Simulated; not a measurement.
# NH4+ (singlet): correlated methods under varied settings at distance N1–H4 = 1.600 Å

Aim: run NH4+ (singlet) at one geometry under a spread of methods and options, and see what each costs and gives.

Computed with an electronic-structure code, Gaussian basis. Level: the settings change from run to run.

18 further runs of the same task are left out: 15 that didn't finish, 3 set aside as unsound or not needed.

## 1. What is computed

The geometry derives from a PBE0/def2-TZVP stationary point (not a proven minimum). One bond is set to the value named and the two fragments are kept rigid.

5 atoms, charge 1, spin multiplicity 1.

Atoms are counted from 1 here; the program's logs count them from 0.

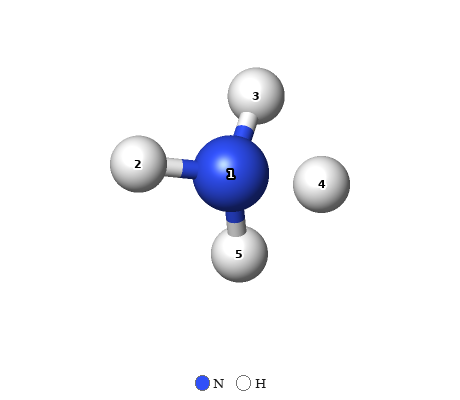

The geometry (nitrogen blue, hydrogen white); atoms are numbered from 1 in the order of the file.

## 2. BCCD on UHF/6-31G

File in.yaml:

```yaml
crystal:
  periodic: [false, false, false]
  atoms:
    - {symbol: N, position_ang: [0.018534, -0.018554, 0.018701]}
    - {symbol: H, position_ang: [0.608878, 0.573748, 0.608915]}
    - {symbol: H, position_ang: [-0.574387, -0.606800, 0.610385]}
    - {symbol: H, position_ang: [-0.902145, 0.903087, -0.910238]}
    - {symbol: H, position_ang: [0.610095, -0.612207, -0.568931]}
basis:
  gaussian: {orbitals: 6-31G}
total_charge: 1
magnetization: {spin_polarized: true, initial_magnetization: 0}
correlation: {method: bccd, electrons: outside_noble_gas}
```

The run is started by

```bash
$ dft run in.yaml --threads 1 --pin off --events-out ev --progress --plain --max-ram 2393MiB
```

The program printed:

```text
Functional definition: HF
  name "HF"
  cite "Fock, Z. Phys. 61, 126 (1930) doi:10.1007/BF01340294"
  parent pbe
  exchange = exact_x
  correlation = 0
260 factors; integrals over basis functions are off by at most 2.5e-4 eV
mean field evaluation 1: about -1530.0121 eV, gradient 3.4e1 eV
mean field evaluation 2: about -1530.0098 eV, gradient 3.4e1 eV
mean field evaluation 4: about -1534.9493 eV, gradient 1.1e0 eV
mean field evaluation 8: about -1534.9625 eV, gradient 2.0e-5 eV
mean field evaluation 16: about -1534.9656 eV, gradient 4.8e-2 eV
mean field evaluation 32: about -1534.6718 eV, gradient 2.2e0 eV
mean field -1534.96254972 eV, -56.4088332671 hartree, gradient 2.4e-6 eV, S^2 0.000000; 3 other end points of the search recorded, 0 dependent functions left out
1 core orbitals not correlated: weight in the atoms' cores, before any rotation towards them, 1.000 or more for the frozen orbitals, at most 0.000 for the correlated occupied ones
reference -1534.96254972 eV, -56.4088332671 hartree; 4, 4 occupied and 12, 12 virtual orbitals, 260 factors
second order -3.62086932 eV of doubles, -0.00000000 eV of singles
cycle   1  -3.85950295 eV  change   -2.4e-1 eV  update   5.7e-2
cycle   2  -4.07635252 eV  change   -2.2e-1 eV  update   2.6e-2
cycle   3  -4.11823538 eV  change   -4.2e-2 eV  update   8.5e-3
cycle   4  -4.11790621 eV  change    3.3e-4 eV  update   2.2e-3
cycle   5  -4.11784164 eV  change    6.5e-5 eV  update   7.5e-4
cycle   6  -4.11766763 eV  change    1.7e-4 eV  update   1.4e-4
cycle   7  -4.11769346 eV  change   -2.6e-5 eV  update   2.9e-5
cycle   8  -4.11769664 eV  change   -3.2e-6 eV  update   8.4e-6
Total energy: -1539.08024636 eV, -56.5601558275 hartree
```

Wall time 0.3 s (1 thread of Arm Neoverse V2, shared host).

From the report: ⟨S²⟩ of the determinant 0.000 (pure singlet: 0.00); correlation -4.1177 eV; largest double amplitude 0.15.

## 3. CCSD(T) on RHF/def2-SVPD

Changes to in.yaml since step 2:

```diff
@@ -9,5 +9,6 @@
 basis:
-  gaussian: {orbitals: 6-31G}
+  gaussian: {orbitals: def2-SVPD}
 total_charge: 1
-magnetization: {spin_polarized: true, initial_magnetization: 0}
-correlation: {method: bccd, electrons: outside_noble_gas}
+magnetization: {spin_polarized: false}
+correlation: {method: ccsd_t, electrons: valence}
+scf: {lower_state_search: full}
```

The command is unchanged.

The program printed:

```text
Functional definition: HF
  name "HF"
  cite "Fock, Z. Phys. 61, 126 (1930) doi:10.1007/BF01340294"
  parent pbe
  exchange = exact_x
  correlation = 0
510 factors; integrals over basis functions are off by at most 1.0e-3 eV
mean field evaluation 1: about -1529.1038 eV, gradient 5.0e1 eV
mean field evaluation 2: about -1529.1039 eV, gradient 5.0e1 eV
mean field evaluation 4: about -1534.4886 eV, gradient 2.1e0 eV
mean field evaluation 8: about -1534.5136 eV, gradient 4.1e-5 eV
mean field evaluation 16: about -1534.5127 eV, gradient 8.3e-2 eV
mean field -1534.51363097 eV, -56.3923358075 hartree, gradient 6.9e-7 eV, S^2 0.000000; 0 other end points of the search recorded, 0 dependent functions left out
1 core orbitals not correlated: weight in the atoms' cores, before any rotation towards them, 1.000 or more for the frozen orbitals, at most 0.000 for the correlated occupied ones
reference -1534.51363097 eV, -56.3923358075 hartree; 4, 4 occupied and 47, 47 virtual orbitals, 510 factors
second order -5.63592570 eV of doubles, -0.00000000 eV of singles
cycle   1  -5.92070204 eV  change   -2.8e-1 eV  update   5.1e-2
cycle   2  -6.12164490 eV  change   -2.0e-1 eV  update   2.2e-2
cycle   3  -6.15662734 eV  change   -3.5e-2 eV  update   8.2e-3
cycle   4  -6.15799805 eV  change   -1.4e-3 eV  update   2.3e-3
cycle   5  -6.15835018 eV  change   -3.5e-4 eV  update   6.4e-4
cycle   6  -6.15815329 eV  change    2.0e-4 eV  update   1.4e-4
cycle   7  -6.15815156 eV  change    1.7e-6 eV  update   3.1e-5
cycle   8  -6.15814396 eV  change    7.6e-6 eV  update   7.8e-6
cycle   9  -6.15813719 eV  change    6.8e-6 eV  update   2.0e-6
perturbative correction -0.16388164 eV, -0.0060225390 hartree
Total energy: -1540.83564980 eV, -56.6246657142 hartree
```

Run time: 0.39 s. Hardware: 1 thread of Arm Neoverse V2, shared host.

From the report: correlation -6.3220 eV; T1 0.011; largest double amplitude 0.12.

## 4. MRCISD+Q(relaxed)(6,7)/STO-3G

Changes to in.yaml since step 3:

```diff
@@ -9,6 +9,4 @@
 basis:
-  gaussian: {orbitals: def2-SVPD}
+  gaussian: {orbitals: STO-3G}
 total_charge: 1
-magnetization: {spin_polarized: false}
-correlation: {method: ccsd_t, electrons: valence}
-scf: {lower_state_search: full}
+correlation: {method: fic_mrcisd_q_relaxed, electrons: valence, active_space: {window: {electrons: 6, orbitals: 7}, states: [{multiplicity: 1, weights: [1, 0.5, 1]}]}}
```

Same command.

The program printed:

```text
Functional definition: HF
  name "HF"
  cite "Fock, Z. Phys. 61, 126 (1930) doi:10.1007/BF01340294"
  parent pbe
  exchange = exact_x
  correlation = 0
125 factors; integrals over basis functions are off by at most 2.3e-8 eV
mean field evaluation 1: about -1515.2576 eV, gradient 2.0e1 eV
mean field evaluation 2: about -1515.2668 eV, gradient 2.0e1 eV
mean field evaluation 4: about -1516.6847 eV, gradient 5.1e-1 eV
mean field evaluation 8: about -1516.6832 eV, gradient 3.2e-4 eV
mean field -1516.68318042 eV, -55.7370788355 hartree, gradient 2.0e-6 eV, S^2 0.000000; 0 other end points of the search recorded, 0 dependent functions left out; unrestricted orbitals would lower it
reference -1516.68318042 eV, -55.7370788355 hartree; 5, 5 occupied and 4, 4 virtual orbitals, 125 factors
state -1518.99372435 eV, -55.8219897590 hartree
state -1506.77873701 eV, -55.3730972539 hartree
state -1506.18652675 eV, -55.3513339283 hartree
contracted CI cycle   1: correlation 0.00000000 eV, 0.0000000000 hartree, residual 6.11e0 eV
contracted CI cycle   2: correlation -0.61476127 eV, -0.0225920598 hartree, residual 1.82e0 eV
contracted CI cycle   3: correlation -0.67446201 eV, -0.0247860217 hartree, residual 5.53e-1 eV
contracted CI cycle   4: correlation -0.67978689 eV, -0.0249817075 hartree, residual 2.03e-1 eV
contracted CI cycle   5: correlation -0.68037308 eV, -0.0250032495 hartree, residual 5.85e-2 eV
contracted CI cycle   6: correlation -0.68041911 eV, -0.0250049412 hartree, residual 1.47e-2 eV
contracted CI cycle   7: correlation -0.68042241 eV, -0.0250050625 hartree, residual 4.63e-3 eV
contracted CI cycle   8: correlation -0.68042275 eV, -0.0250050749 hartree, residual 1.60e-3 eV
contracted CI cycle   9: correlation -0.68042280 eV, -0.0250050768 hartree, residual 8.23e-4 eV
state -1518.99372435 eV, -55.8219897590 hartree; corrected -1519.68315176 eV, -55.8473257491 hartree
contracted CI cycle   1: correlation 0.00000000 eV, 0.0000000000 hartree, residual 6.03e0 eV
contracted CI cycle   2: correlation -0.67668100 eV, -0.0248675679 hartree, residual 1.82e0 eV
contracted CI cycle   3: correlation -0.73336334 eV, -0.0269506058 hartree, residual 1.39e0 eV
contracted CI cycle   4: correlation -0.74415443 eV, -0.0273471710 hartree, residual 6.62e-1 eV
contracted CI cycle   5: correlation -0.74364613 eV, -0.0273284913 hartree, residual 9.59e-1 eV
contracted CI cycle   6: correlation -0.74574745 eV, -0.0274057133 hartree, residual 8.62e-1 eV
contracted CI cycle   7: correlation -0.74971632 eV, -0.0275515668 hartree, residual 1.12e-1 eV
contracted CI cycle   8: correlation -0.75010355 eV, -0.0275657968 hartree, residual 8.66e-2 eV
contracted CI cycle   9: correlation -0.75034309 eV, -0.0275746001 hartree, residual 9.95e-2 eV
contracted CI cycle  10: correlation -0.75075285 eV, -0.0275896583 hartree, residual 1.19e-1 eV
contracted CI cycle  11: correlation -0.75106033 eV, -0.0276009579 hartree, residual 9.07e-2 eV
contracted CI cycle  12: correlation -0.75032384 eV, -0.0275738925 hartree, residual 1.19e0 eV
contracted CI cycle  13: correlation -0.75080374 eV, -0.0275915286 hartree, residual 4.13e-1 eV
contracted CI cycle  14: correlation -0.75123750 eV, -0.0276074689 hartree, residual 3.34e-2 eV
contracted CI cycle  15: correlation -0.75125813 eV, -0.0276082272 hartree, residual 2.17e-2 eV
contracted CI cycle  16: correlation -0.75126460 eV, -0.0276084648 hartree, residual 9.35e-3 eV
contracted CI cycle  17: correlation -0.75126682 eV, -0.0276085462 hartree, residual 7.76e-3 eV
contracted CI cycle  18: correlation -0.75126710 eV, -0.0276085567 hartree, residual 8.48e-3 eV
contracted CI cycle  19: correlation -0.75126643 eV, -0.0276085320 hartree, residual 2.87e-3 eV
contracted CI cycle  20: correlation -0.75126658 eV, -0.0276085374 hartree, residual 1.23e-3 eV
state -1506.77873701 eV, -55.3730972539 hartree; corrected -1507.54456124 eV, -55.4012407753 hartree
contracted CI cycle   1: correlation -0.00000000 eV, -0.0000000000 hartree, residual 5.81e0 eV
contracted CI cycle   2: correlation -0.57396047 eV, -0.0210926584 hartree, residual 1.72e0 eV
contracted CI cycle   3: correlation -0.62576652 eV, -0.0229964954 hartree, residual 5.45e-1 eV
contracted CI cycle   4: correlation -0.63123877 eV, -0.0231975969 hartree, residual 1.97e-1 eV
contracted CI cycle   5: correlation -0.63199637 eV, -0.0232254384 hartree, residual 6.10e-2 eV
contracted CI cycle   6: correlation -0.63206655 eV, -0.0232280172 hartree, residual 2.09e-2 eV
contracted CI cycle   7: correlation -0.63207477 eV, -0.0232283192 hartree, residual 7.57e-3 eV
contracted CI cycle   8: correlation -0.63207589 eV, -0.0232283605 hartree, residual 2.81e-3 eV
contracted CI cycle   9: correlation -0.63207605 eV, -0.0232283666 hartree, residual 1.04e-3 eV
state -1506.18652675 eV, -55.3513339283 hartree; corrected -1506.82658012 eV, -55.3748554558 hartree
Total energy: -1512.11280500 eV, -55.5691206370 hartree
```

It took 3.3 s on 1 thread of Arm Neoverse V2, shared host.

From the report: 625 determinants; active occupations (of the averaged states) 1.98, 1.74, 1.59, 0.65, 0.02, 0.02, 0.00.

## 5. NEVPT2(8,7)/6-31G

Changes to in.yaml since step 4:

```diff
@@ -9,4 +9,4 @@
 basis:
-  gaussian: {orbitals: STO-3G}
+  gaussian: {orbitals: 6-31G}
 total_charge: 1
-correlation: {method: fic_mrcisd_q_relaxed, electrons: valence, active_space: {window: {electrons: 6, orbitals: 7}, states: [{multiplicity: 1, weights: [1, 0.5, 1]}]}}
+correlation: {method: sc_nevpt2, electrons: all, active_space: {window: {electrons: 8, orbitals: 7}, states: [{multiplicity: 1, weights: [1, 1]}], root: 1}}
```

Same command.

The program printed:

```text
Functional definition: HF
  name "HF"
  cite "Fock, Z. Phys. 61, 126 (1930) doi:10.1007/BF01340294"
  parent pbe
  exchange = exact_x
  correlation = 0
400 factors; integrals over basis functions are off by at most 8.7e-8 eV
mean field evaluation 1: about -1530.0121 eV, gradient 4.8e1 eV
mean field evaluation 2: about -1530.0098 eV, gradient 4.8e1 eV
mean field evaluation 4: about -1534.9494 eV, gradient 1.5e0 eV
mean field evaluation 8: about -1534.9626 eV, gradient 2.1e-5 eV
mean field -1534.96256543 eV, -56.4088338446 hartree, gradient 3.6e-6 eV, S^2 0.000000; 0 other end points of the search recorded, 0 dependent functions left out
reference -1534.96256543 eV, -56.4088338446 hartree; 5, 5 occupied and 12, 12 virtual orbitals, 400 factors
state -1537.00733389 eV, -56.4839776995 hartree
state -1526.47933448 eV, -56.0970808571 hartree
state -1537.00733389 eV, -56.4839776995 hartree; corrected -1538.73077220 eV, -56.5473128891 hartree
state -1526.47933448 eV, -56.0970808571 hartree; corrected -1528.36841877 eV, -56.1665034244 hartree
Total energy: -1528.36841877 eV, -56.1665034244 hartree
```

Wall time 3.6 s (1 thread of Arm Neoverse V2, shared host).

From the report: 625 determinants; active occupations (of the averaged states) 2.00, 1.98, 1.97, 1.50, 0.50, 0.02, 0.02.

## 6. The runs in one table

Where basis and cores are those of an earlier FCI/6-31G run (-1539.1638 eV), and the state is the same kind, the miss against it is given.

| level | correlated | functions | energy (eV) | from FCI (meV) | time |
| --- | --- | --- | --- | --- | --- |
| BCCD on UHF/6-31G | outside noble gas | 17 | -1539.0802 | 83.5 | 0.3 s |
| CCSD(T) on RHF/def2-SVPD | valence | 52 | -1540.8356 |  | 0.39 s |
| MRCISD+Q(relaxed)(6,7)/STO-3G (mean of several states) | valence | 9 | -1512.1128 |  | 3.3 s |
| NEVPT2(8,7)/6-31G (excited root 1 of an average) | all | 17 | -1528.3684 |  | 3.6 s |

## 7. Summary of results

```
quantity                                                    value
    runs                                                        4
quickest                                 BCCD on UHF/6-31G, 0.3 s
 slowest  NEVPT2(8,7)/6-31G (excited root 1 of an average), 3.6 s
```

**Reading.** Total energies in different bases, with other cores or another treatment of relativity can't be set against each other. NEVPT2(8,7)/6-31G (excited root 1 of an average) took 12 times as long as BCCD on UHF/6-31G; the jobs differ in more than the method.
